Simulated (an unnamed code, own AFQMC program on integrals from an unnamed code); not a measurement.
# ZrCH5O3 (doublet): quantum Monte Carlo beside coupled cluster as a fragment species, def2-SVP

Aim: compute ZrCH5O3 (doublet) with auxiliary-field quantum Monte Carlo on the same integrals as coupled cluster, and set the energies side by side.

Computed with the unnamed code, Gaussian basis, and an in-house AFQMC program on its integrals; all values are calculated. Level: def2-SVP, frozen cores.

To be run: PBE (unrestricted); CCSD(T) on UHF; r2SCAN (unrestricted); CCSD(T) on UHF; PBE0 (unrestricted); CCSD(T) on UHF; B3LYP (unrestricted); MP2 on UHF; PBE (unrestricted); r2SCAN (unrestricted); PBE0 (unrestricted); B3LYP (unrestricted); wB97M-V (unrestricted); wB97M-V (unrestricted); B2PLYP (unrestricted); B2PLYP (unrestricted); Phaseless AFQMC, CISD trial on UHF.

1 further run of the same task is left out (it didn't finish).

## (1) The system

The geometry is a PBE0/def2-SVP stationary point (not a proven minimum). No spin-orbit coupling is included. Elements past krypton take def2 core potentials.

10 atoms, charge 0, spin multiplicity 2.

Atoms are counted from 1 here; the program's logs count them from 0.

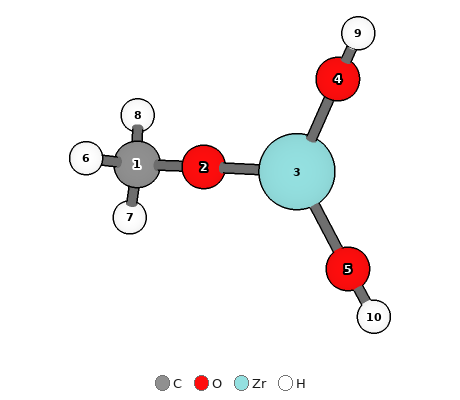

The structure; carbon grey, oxygen red, zirconium light teal, hydrogen white; atoms are numbered from 1 in the order of the file.

## (2) PBE (unrestricted)

File in.yaml:

```yaml
crystal:
  periodic: [false, false, false]
  atoms:
    - {symbol: C, position_ang: [-0.164679, -1.264426, 1.809999]}
    - {symbol: O, position_ang: [0.015975, -0.746102, 0.541742]}
    - {symbol: Zr, position_ang: [0.244285, -0.029943, -1.231548]}
    - {symbol: O, position_ang: [1.624659, 1.274354, -1.559648]}
    - {symbol: O, position_ang: [-0.910795, -0.628122, -2.653406]}
    - {symbol: H, position_ang: [0.622802, -2.000402, 2.053083]}
    - {symbol: H, position_ang: [-1.140832, -1.774322, 1.901581]}
    - {symbol: H, position_ang: [-0.126277, -0.468894, 2.575982]}
    - {symbol: H, position_ang: [2.308290, 1.920699, -1.726099]}
    - {symbol: H, position_ang: [-1.474778, -0.914962, -3.369277]}
basis:
  gaussian: {orbitals: def2-SVP}
magnetization: {spin_polarized: true, initial_magnetization: 1}
hamiltonian: {xc: {name: PBE}}
output: {orbitals: {seedname: orbitals}}
```

The run is started by

```
$ dft run in.yaml --threads 1 --pin off --events-out ev --progress --plain --max-ram 5632MiB --backend cpu
```

Standard output:

```text
Functional definition: PBE
  name "PBE"
  cite "Perdew, Burke & Ernzerhof, Phys. Rev. Lett. 77, 3865 (1996) doi:10.1103/PhysRevLett.77.3865"
  parent pbe
  parameter kappa = 0.804
  parameter beta = 0.06672455060314922
  exchange = pbe_x(kappa = kappa, mu = beta*pi^2/3)
  correlation = pbe_c(beta = beta)
1155 factors; their error is unknown
mean field evaluation 1: about -8512.6342 eV, gradient 7.0e1 eV
mean field evaluation 2: about -8323.7124 eV, gradient 2.1e2 eV
mean field evaluation 4: about -8529.7063 eV, gradient 1.5e1 eV
mean field evaluation 8: about -8530.9994 eV, gradient 2.8e-1 eV
mean field evaluation 16: about -8530.9691 eV, gradient 1.7e-3 eV
mean field -8530.96914044 eV, -313.5073334126 hartree, gradient 5.2e-5 eV, S^2 0.752395; 0 other end points of the search recorded, 0 dependent functions left out
reference -8530.96921488 eV, -313.5073361484 hartree; 24, 23 occupied and 88, 89 virtual orbitals, 1155 factors
Total energy: -8530.96921488 eV, -313.5073361484 hartree
```

Run time: 4.6 s. Hardware: 1 thread of AMD EPYC 7R13 (Zen 3), shared host; peak memory 4.2 GiB.

From the report: ⟨S²⟩ of the determinant 0.752 (pure doublet: 0.75).

## (3) CCSD(T) on UHF

Changes to in.yaml since step 2:

```diff
@@ -16,3 +16,2 @@
 magnetization: {spin_polarized: true, initial_magnetization: 1}
-hamiltonian: {xc: {name: PBE}}
-output: {orbitals: {seedname: orbitals}}
+correlation: {method: ccsd_t, electrons: outside_noble_gas, hamiltonian_folder: ham}
```

The run is started by

```
$ dft run in.yaml --threads 1 --pin off --events-out ev --progress --plain --max-ram 16896MiB --backend cuda --devices 0, --max-vram 18GiB
```

Standard output:

```text
Functional definition: HF
  name "HF"
  cite "Fock, Z. Phys. 61, 126 (1930) doi:10.1007/BF01340294"
  parent pbe
  exchange = exact_x
  correlation = 0
1123 factors; integrals over basis functions are off by at most 1.3e-3 eV
mean field evaluation 1: about -8477.7208 eV, gradient 4.3e1 eV
mean field evaluation 2: about -8477.8379 eV, gradient 4.4e1 eV
mean field evaluation 4: about -8485.7755 eV, gradient 3.0e0 eV
mean field evaluation 8: about -8486.1002 eV, gradient 4.8e-1 eV
mean field evaluation 16: about -8476.2646 eV, gradient 5.4e1 eV
mean field evaluation 32: about -8483.5073 eV, gradient 7.3e0 eV
mean field evaluation 64: about -8484.2488 eV, gradient 9.2e-3 eV
mean field evaluation 96: about -8482.4059 eV, gradient 6.3e-1 eV
mean field evaluation 128: about -8484.2487 eV, gradient 5.0e-3 eV
mean field evaluation 160: about -8483.0581 eV, gradient 6.1e0 eV
mean field -8486.10336490 eV, -311.8585465726 hartree, gradient 7.9e-6 eV, S^2 0.754846; 4 other end points of the search recorded, 0 dependent functions left out
determinant -8486.10336490 eV, -311.8585465726 hartree, with singles and doubles -8508.34406549 eV, -312.6758772440 hartree
determinant -8484.24877597 eV, -311.7903916864 hartree, with singles and doubles -8506.27245659 eV, -312.5997470212 hartree
determinant -8484.20744731 eV, -311.7888728864 hartree, with singles and doubles -8506.21330251 eV, -312.5975731490 hartree
8 core orbitals not correlated: weight in the atoms' cores, before any rotation towards them, 0.917 or more for the frozen orbitals, at most 0.067 for the correlated occupied ones
reference -8486.10336490 eV, -311.8585465726 hartree; 16, 15 occupied and 88, 89 virtual orbitals, 1123 factors
second order -21.53634626 eV of doubles, -0.00000000 eV of singles
cycle   1  -22.24271176 eV  change   -2.0e-3 eV  update   1.4e-3
cycle   2  -22.24188786 eV  change    8.2e-4 eV  update   9.2e-4
cycle   3  -22.24169274 eV  change    2.0e-4 eV  update   5.3e-4
cycle   4  -22.24187713 eV  change   -1.8e-4 eV  update   1.2e-4
cycle   5  -22.24220618 eV  change   -3.3e-4 eV  update   4.6e-5
cycle   6  -22.24225881 eV  change   -5.3e-5 eV  update   1.1e-5
cycle   7  -22.24227363 eV  change   -1.5e-5 eV  update   4.6e-6
perturbative correction -0.60481496 eV, -0.0222265397 hartree
Total energy: -8508.95045349 eV, -312.6981615919 hartree
```

Run time: 5 s. Hardware: 1 × NVIDIA H100 80GB HBM3 with 1 thread of AMD EPYC 7R13 (Zen 3), shared host; peak host memory 4.2 GiB.

From the report: ⟨S²⟩ of the determinant 0.755 (pure doublet: 0.75); correlation -22.8471 eV; T1 0.020; largest double amplitude 0.03.

This run also writes the integrals to the folder ham.

## (4) r2SCAN (unrestricted)

Changes to in.yaml since step 3:

```diff
@@ -16,2 +16,2 @@
 magnetization: {spin_polarized: true, initial_magnetization: 1}
-correlation: {method: ccsd_t, electrons: outside_noble_gas, hamiltonian_folder: ham}
+hamiltonian: {xc: {name: r2SCAN}}
```

The run is started by

```
$ dft run in.yaml --threads 1 --pin off --events-out ev --progress --plain --max-ram 5632MiB --backend cpu
```

Standard output:

```text
Functional definition: r2SCAN
  name "r2SCAN"
  cite "Furness, Kaplan, Ning, Perdew & Sun, J. Phys. Chem. Lett. 11, 8208 (2020) doi:10.1021/acs.jpclett.0c02405"
  cite "Furness, Kaplan, Ning, Perdew & Sun, J. Phys. Chem. Lett. 11, 9248 (2020) doi:10.1021/acs.jpclett.0c03077"
  parent r2scan
  parameter k0 = 0.174
  parameter k1 = 0.065
  parameter a1 = 4.9479
  exchange = r2scan_x(k0 = k0, k1 = k1, a1 = a1)
  correlation = r2scan_c
1155 factors; their error is unknown
mean field evaluation 1: about -8519.6855 eV, gradient 6.5e1 eV
mean field evaluation 2: about -8380.0406 eV, gradient 1.8e2 eV
mean field evaluation 4: about -8535.0064 eV, gradient 1.0e1 eV
mean field evaluation 8: about -8535.5292 eV, gradient 1.1e-1 eV
mean field evaluation 16: about -8535.5021 eV, gradient 2.4e-3 eV
mean field -8535.50205860 eV, -313.6739150824 hartree, gradient 5.2e-5 eV, S^2 0.753149; 0 other end points of the search recorded, 0 dependent functions left out
reference -8535.50210596 eV, -313.6739168228 hartree; 24, 23 occupied and 88, 89 virtual orbitals, 1155 factors
Total energy: -8535.50210596 eV, -313.6739168228 hartree
```

Run time: 9.5 s. Hardware: 1 thread of AMD EPYC 7R13 (Zen 3), shared host; peak memory 4.2 GiB.

From the report: ⟨S²⟩ of the determinant 0.753 (pure doublet: 0.75).

## (5) CCSD(T) on UHF

Changes to in.yaml since step 4:

```diff
@@ -14,4 +14,4 @@
 basis:
-  gaussian: {orbitals: def2-SVP}
+  gaussian: {orbitals: def2-TZVPP}
 magnetization: {spin_polarized: true, initial_magnetization: 1}
-hamiltonian: {xc: {name: r2SCAN}}
+correlation: {method: ccsd_t, electrons: outside_noble_gas}
```

The run is started by

```
$ dft run in.yaml --threads 1 --pin off --events-out ev --progress --plain --max-ram 16896MiB --backend cuda --devices 0, --max-vram 18GiB
```

Standard output:

```text
Functional definition: HF
  name "HF"
  cite "Fock, Z. Phys. 61, 126 (1930) doi:10.1007/BF01340294"
  parent pbe
  exchange = exact_x
  correlation = 0
1564 factors; integrals over basis functions are off by at most 1.1e-3 eV
mean field evaluation 1: about -8485.9294 eV, gradient 4.8e1 eV
mean field evaluation 2: about -8485.9521 eV, gradient 4.8e1 eV
mean field evaluation 4: about -8494.9118 eV, gradient 3.3e0 eV
mean field evaluation 8: about -8495.2514 eV, gradient 1.6e-1 eV
mean field evaluation 16: about -8491.2428 eV, gradient 7.0e0 eV
mean field evaluation 32: about -8495.0236 eV, gradient 6.9e0 eV
mean field evaluation 64: about -8493.4294 eV, gradient 3.1e-2 eV
mean field evaluation 96: about -8493.4490 eV, gradient 3.0e-4 eV
mean field -8495.25085076 eV, -312.1947104777 hartree, gradient 3.1e-6 eV, S^2 0.755255; 3 other end points of the search recorded, 0 dependent functions left out
determinant -8495.25085076 eV, -312.1947104777 hartree, with singles and doubles -8523.03105374 eV, -313.2156141069 hartree
determinant -8493.44898888 eV, -312.1284932748 hartree, with singles and doubles -8521.10749236 eV, -313.1449245300 hartree
8 core orbitals not correlated: weight in the atoms' cores, before any rotation towards them, 0.905 or more for the frozen orbitals, at most 0.078 for the correlated occupied ones
reference -8495.25085076 eV, -312.1947104777 hartree; 16, 15 occupied and 226, 227 virtual orbitals, 1564 factors
second order -27.29622785 eV of doubles, -0.00000000 eV of singles
cycle   1  -27.56633911 eV  change    -2.3e0 eV  update   3.7e-2
cycle   2  -27.63986781 eV  change   -7.4e-2 eV  update   1.1e-2
cycle   3  -27.63723371 eV  change    2.6e-3 eV  update   6.8e-3
cycle   4  -27.63882325 eV  change   -1.6e-3 eV  update   2.8e-3
cycle   5  -27.63922127 eV  change   -4.0e-4 eV  update   1.2e-3
cycle   6  -27.64018201 eV  change   -9.6e-4 eV  update   4.8e-4
cycle   7  -27.64024151 eV  change   -5.9e-5 eV  update   1.9e-4
cycle   8  -27.64033491 eV  change   -9.3e-5 eV  update   6.4e-5
cycle   9  -27.64029866 eV  change    3.6e-5 eV  update   2.4e-5
cycle  10  -27.64028212 eV  change    1.7e-5 eV  update   9.2e-6
perturbative correction -1.09676865 eV, -0.0403055046 hartree
Total energy: -8523.98790154 eV, -313.2507776150 hartree
```

It took 15 s on 1 × NVIDIA H100 80GB HBM3 with 1 thread of AMD EPYC 7R13 (Zen 3), shared host; peak host memory 4.2 GiB.

From the report: ⟨S²⟩ of the determinant 0.755 (pure doublet: 0.75); correlation -28.7371 eV; T1 0.018; largest double amplitude 0.03.

## (6) PBE0 (unrestricted)

Changes to in.yaml since step 5:

```diff
@@ -14,4 +14,5 @@
 basis:
-  gaussian: {orbitals: def2-TZVPP}
+  gaussian: {orbitals: def2-SVP}
 magnetization: {spin_polarized: true, initial_magnetization: 1}
-correlation: {method: ccsd_t, electrons: outside_noble_gas}
+hamiltonian: {xc: {name: PBE0}}
+output: {orbitals: {seedname: orbitals}}
```

The run is started by

```
$ dft run in.yaml --threads 1 --pin off --events-out ev --progress --plain --max-ram 5632MiB --backend cpu
```

Standard output:

```text
Functional definition: PBE0
  name "PBE0"
  cite "Adamo & Barone, J. Chem. Phys. 110, 6158 (1999) doi:10.1063/1.478522"
  cite "Perdew, Burke & Ernzerhof, Phys. Rev. Lett. 77, 3865 (1996) doi:10.1103/PhysRevLett.77.3865"
  parent pbe
  parameter a = 0.25
  parameter kappa = 0.804
  parameter beta = 0.06672455060314922
  exchange = (1 - a)*pbe_x(kappa = kappa, mu = beta*pi^2/3) + a*exact_x
  correlation = pbe_c(beta = beta)
1123 factors; integrals over basis functions are off by at most 1.3e-3 eV
mean field evaluation 1: about -8516.6548 eV, gradient 6.0e1 eV
mean field evaluation 2: about -8464.0453 eV, gradient 1.3e2 eV
mean field evaluation 4: about -8530.0163 eV, gradient 4.3e0 eV
mean field evaluation 8: about -8530.3375 eV, gradient 5.8e-1 eV
mean field evaluation 16: about -8530.3398 eV, gradient 1.8e-3 eV
mean field -8530.33981147 eV, -313.4842059996 hartree, gradient 2.2e-5 eV, S^2 0.752611; 0 other end points of the search recorded, 0 dependent functions left out
reference -8530.33986881 eV, -313.4842081068 hartree; 24, 23 occupied and 88, 89 virtual orbitals, 1123 factors
Total energy: -8530.33986881 eV, -313.4842081068 hartree
```

Wall time 6.5 s (1 thread of AMD EPYC 7R13 (Zen 3), shared host); peak memory 4.2 GiB.

From the report: ⟨S²⟩ of the determinant 0.753 (pure doublet: 0.75).

## (7) CCSD(T) on UHF

Changes to in.yaml since step 6:

```diff
@@ -14,5 +14,4 @@
 basis:
-  gaussian: {orbitals: def2-SVP}
+  gaussian: {orbitals: "def2-QZVPP.json"}
 magnetization: {spin_polarized: true, initial_magnetization: 1}
-hamiltonian: {xc: {name: PBE0}}
-output: {orbitals: {seedname: orbitals}}
+correlation: {method: ccsd_t, electrons: outside_noble_gas}
```

The run is started by

```
$ dft run in.yaml --threads 1 --pin off --events-out ev --progress --plain --max-ram 16896MiB --backend cuda --devices 0, --max-vram 18GiB
```

Standard output:

```text
Functional definition: HF
  name "HF"
  cite "Fock, Z. Phys. 61, 126 (1930) doi:10.1007/BF01340294"
  parent pbe
  exchange = exact_x
  correlation = 0
Error: with its integrals the run needs 17.77 GiB of memory, and 16.50 GiB are given
refused for memory
```

Run time: 1 s. Hardware: 1 × NVIDIA H100 80GB HBM3 with 1 thread of AMD EPYC 7R13 (Zen 3), shared host; peak host memory 4.2 GiB.

The run was refused for memory; it gives no energy for the table.

## (8) B3LYP (unrestricted)

Changes to in.yaml since step 7:

```diff
@@ -14,4 +14,4 @@
 basis:
-  gaussian: {orbitals: "def2-QZVPP.json"}
+  gaussian: {orbitals: def2-SVP}
 magnetization: {spin_polarized: true, initial_magnetization: 1}
-correlation: {method: ccsd_t, electrons: outside_noble_gas}
+hamiltonian: {xc: {name: B3LYP}}
```

The run is started by

```
$ dft run in.yaml --threads 1 --pin off --events-out ev --progress --plain --max-ram 5632MiB --backend cpu
```

Standard output:

```text
Functional definition: B3LYP
  name "B3LYP"
  cite "Stephens, Devlin, Chabalowski & Frisch, J. Phys. Chem. 98, 11623 (1994) doi:10.1021/j100096a001"
  cite "Becke, Phys. Rev. A 38, 3098 (1988) doi:10.1103/PhysRevA.38.3098"
  cite "Lee, Yang & Parr, Phys. Rev. B 37, 785 (1988) doi:10.1103/PhysRevB.37.785"
  cite "Vosko, Wilk & Nusair, Can. J. Phys. 58, 1200 (1980) doi:10.1139/p80-159"
  parameter a0 = 0.2
  parameter ax = 0.72
  parameter ac = 0.81
  exchange = (1 - a0 - ax)*slater_x + ax*b88_x + a0*exact_x
  correlation = (1 - ac)*vwn_rpa_c + ac*lyp_c
1123 factors; integrals over basis functions are off by at most 1.3e-3 eV
mean field evaluation 1: about -8523.1419 eV, gradient 6.6e1 eV
mean field evaluation 2: about -8415.8248 eV, gradient 1.7e2 eV
mean field evaluation 4: about -8538.6669 eV, gradient 7.5e0 eV
mean field evaluation 8: about -8539.1140 eV, gradient 6.8e-1 eV
mean field evaluation 16: about -8539.1169 eV, gradient 2.4e-3 eV
mean field -8539.11687120 eV, -313.8067569954 hartree, gradient 2.4e-5 eV, S^2 0.751428; 0 other end points of the search recorded, 0 dependent functions left out
reference -8539.11719275 eV, -313.8067688120 hartree; 24, 23 occupied and 88, 89 virtual orbitals, 1123 factors
Total energy: -8539.11719275 eV, -313.8067688120 hartree
```

It took 6 s on 1 thread of AMD EPYC 7R13 (Zen 3), shared host; peak memory 4.2 GiB.

From the report: ⟨S²⟩ of the determinant 0.751 (pure doublet: 0.75).

## (9) MP2 on UHF

Changes to in.yaml since step 8:

```diff
@@ -14,4 +14,4 @@
 basis:
-  gaussian: {orbitals: def2-SVP}
+  gaussian: {orbitals: "def2-QZVPP.json"}
 magnetization: {spin_polarized: true, initial_magnetization: 1}
-hamiltonian: {xc: {name: B3LYP}}
+correlation: {method: mp2, electrons: outside_noble_gas}
```

The run is started by

```
$ dft run in.yaml --threads 1 --pin off --events-out ev --progress --plain --max-ram 16896MiB --backend cuda --devices 0, --max-vram 18GiB
```

Standard output:

```text
Functional definition: HF
  name "HF"
  cite "Fock, Z. Phys. 61, 126 (1930) doi:10.1007/BF01340294"
  parent pbe
  exchange = exact_x
  correlation = 0
2828 factors; integrals over basis functions are off by at most 9.2e-4 eV
mean field evaluation 1: about -8485.9835 eV, gradient 5.0e1 eV
mean field evaluation 2: about -8485.9863 eV, gradient 5.0e1 eV
mean field evaluation 4: about -8495.3434 eV, gradient 3.4e0 eV
mean field evaluation 8: about -8495.6935 eV, gradient 1.7e-1 eV
mean field evaluation 16: about -8493.6700 eV, gradient 4.7e0 eV
mean field -8495.69330219 eV, -312.2109702676 hartree, gradient 1.1e-6 eV, S^2 0.755321; 2 other end points of the search recorded, 0 dependent functions left out
8 core orbitals not correlated: weight in the atoms' cores, before any rotation towards them, 0.904 or more for the frozen orbitals, at most 0.079 for the correlated occupied ones
reference -8495.69330219 eV, -312.2109702676 hartree; 16, 15 occupied and 435, 436 virtual orbitals, 2828 factors
second order -29.35247574 eV of doubles, -0.00000000 eV of singles
Total energy: -8525.04577792 eV, -313.2896538552 hartree
```

It took 7.5 s on 1 × NVIDIA H100 80GB HBM3 with 1 thread of AMD EPYC 7R13 (Zen 3), shared host; peak host memory 4.2 GiB.

From the report: ⟨S²⟩ of the determinant 0.755 (pure doublet: 0.75).

## (10) PBE (unrestricted)

Changes to in.yaml since step 9:

```diff
@@ -14,4 +14,5 @@
 basis:
-  gaussian: {orbitals: "def2-QZVPP.json"}
+  gaussian: {orbitals: def2-TZVP}
 magnetization: {spin_polarized: true, initial_magnetization: 1}
-correlation: {method: mp2, electrons: outside_noble_gas}
+hamiltonian: {xc: {name: PBE}}
+output: {orbitals: {seedname: orbitals}}
```

Same command.

Standard output:

```text
Functional definition: PBE
  name "PBE"
  cite "Perdew, Burke & Ernzerhof, Phys. Rev. Lett. 77, 3865 (1996) doi:10.1103/PhysRevLett.77.3865"
  parent pbe
  parameter kappa = 0.804
  parameter beta = 0.06672455060314922
  exchange = pbe_x(kappa = kappa, mu = beta*pi^2/3)
  correlation = pbe_c(beta = beta)
1174 factors; their error is unknown
mean field evaluation 1: about -8516.9240 eV, gradient 8.2e1 eV
mean field evaluation 2: about -8268.7101 eV, gradient 2.3e2 eV
mean field evaluation 4: about -8537.1122 eV, gradient 2.5e1 eV
mean field evaluation 8: about -8539.8569 eV, gradient 6.2e-1 eV
mean field evaluation 16: about -8539.8425 eV, gradient 8.0e-4 eV
mean field -8539.84245399 eV, -313.8334216711 hartree, gradient 5.1e-5 eV, S^2 0.752379; 0 other end points of the search recorded, 0 dependent functions left out
reference -8539.84253359 eV, -313.8334245962 hartree; 24, 23 occupied and 170, 171 virtual orbitals, 1174 factors
Total energy: -8539.84253359 eV, -313.8334245962 hartree
```

Run time: 2.6 s. Hardware: 1 × NVIDIA H100 80GB HBM3 with 1 thread of AMD EPYC 7R13 (Zen 3), shared host; peak host memory 4.2 GiB.

From the report: ⟨S²⟩ of the determinant 0.752 (pure doublet: 0.75).

## (11) r2SCAN (unrestricted)

Changes to in.yaml since step 10:

```diff
@@ -16,3 +16,2 @@
 magnetization: {spin_polarized: true, initial_magnetization: 1}
-hamiltonian: {xc: {name: PBE}}
-output: {orbitals: {seedname: orbitals}}
+hamiltonian: {xc: {name: r2SCAN}}
```

Launched as before.

Standard output:

```text
Functional definition: r2SCAN
  name "r2SCAN"
  cite "Furness, Kaplan, Ning, Perdew & Sun, J. Phys. Chem. Lett. 11, 8208 (2020) doi:10.1021/acs.jpclett.0c02405"
  cite "Furness, Kaplan, Ning, Perdew & Sun, J. Phys. Chem. Lett. 11, 9248 (2020) doi:10.1021/acs.jpclett.0c03077"
  parent r2scan
  parameter k0 = 0.174
  parameter k1 = 0.065
  parameter a1 = 4.9479
  exchange = r2scan_x(k0 = k0, k1 = k1, a1 = a1)
  correlation = r2scan_c
1174 factors; their error is unknown
mean field evaluation 1: about -8524.7639 eV, gradient 7.6e1 eV
mean field evaluation 2: about -8355.7024 eV, gradient 2.0e2 eV
mean field evaluation 4: about -8543.4971 eV, gradient 1.5e1 eV
mean field evaluation 8: about -8544.4796 eV, gradient 1.9e-1 eV
mean field evaluation 16: about -8544.4660 eV, gradient 6.5e-4 eV
mean field -8544.46601432 eV, -314.0033343793 hartree, gradient 2.0e-5 eV, S^2 0.753316; 0 other end points of the search recorded, 0 dependent functions left out
reference -8544.46605139 eV, -314.0033357413 hartree; 24, 23 occupied and 170, 171 virtual orbitals, 1174 factors
Total energy: -8544.46605139 eV, -314.0033357413 hartree
```

Run time: 3.6 s. Hardware: 1 × NVIDIA H100 80GB HBM3 with 1 thread of AMD EPYC 7R13 (Zen 3), shared host; peak host memory 4.2 GiB.

From the report: ⟨S²⟩ of the determinant 0.753 (pure doublet: 0.75).

## (12) PBE0 (unrestricted)

Changes to in.yaml since step 11:

```diff
@@ -16,2 +16,3 @@
 magnetization: {spin_polarized: true, initial_magnetization: 1}
-hamiltonian: {xc: {name: r2SCAN}}
+hamiltonian: {xc: {name: PBE0}}
+output: {orbitals: {seedname: orbitals}}
```

Launched as before.

Standard output:

```text
Functional definition: PBE0
  name "PBE0"
  cite "Adamo & Barone, J. Chem. Phys. 110, 6158 (1999) doi:10.1063/1.478522"
  cite "Perdew, Burke & Ernzerhof, Phys. Rev. Lett. 77, 3865 (1996) doi:10.1103/PhysRevLett.77.3865"
  parent pbe
  parameter a = 0.25
  parameter kappa = 0.804
  parameter beta = 0.06672455060314922
  exchange = (1 - a)*pbe_x(kappa = kappa, mu = beta*pi^2/3) + a*exact_x
  correlation = pbe_c(beta = beta)
1252 factors; their error is unknown
mean field evaluation 1: about -8522.6339 eV, gradient 7.0e1 eV
mean field evaluation 2: about -8453.4333 eV, gradient 1.5e2 eV
mean field evaluation 4: about -8538.8925 eV, gradient 6.9e0 eV
mean field evaluation 8: about -8539.0954 eV, gradient 1.7e-1 eV
mean field evaluation 16: about -8539.1284 eV, gradient 9.4e-4 eV
mean field -8539.12843366 eV, -313.8071819077 hartree, gradient 1.7e-5 eV, S^2 0.752645; 0 other end points of the search recorded, 0 dependent functions left out
reference -8539.12849163 eV, -313.8071840384 hartree; 24, 23 occupied and 170, 171 virtual orbitals, 1252 factors
Total energy: -8539.12849163 eV, -313.8071840384 hartree
```

Run time: 3.8 s. Hardware: 1 × NVIDIA H100 80GB HBM3 with 1 thread of AMD EPYC 7R13 (Zen 3), shared host; peak host memory 4.2 GiB.

From the report: ⟨S²⟩ of the determinant 0.753 (pure doublet: 0.75).

(Part 1 of 2 ends here.)
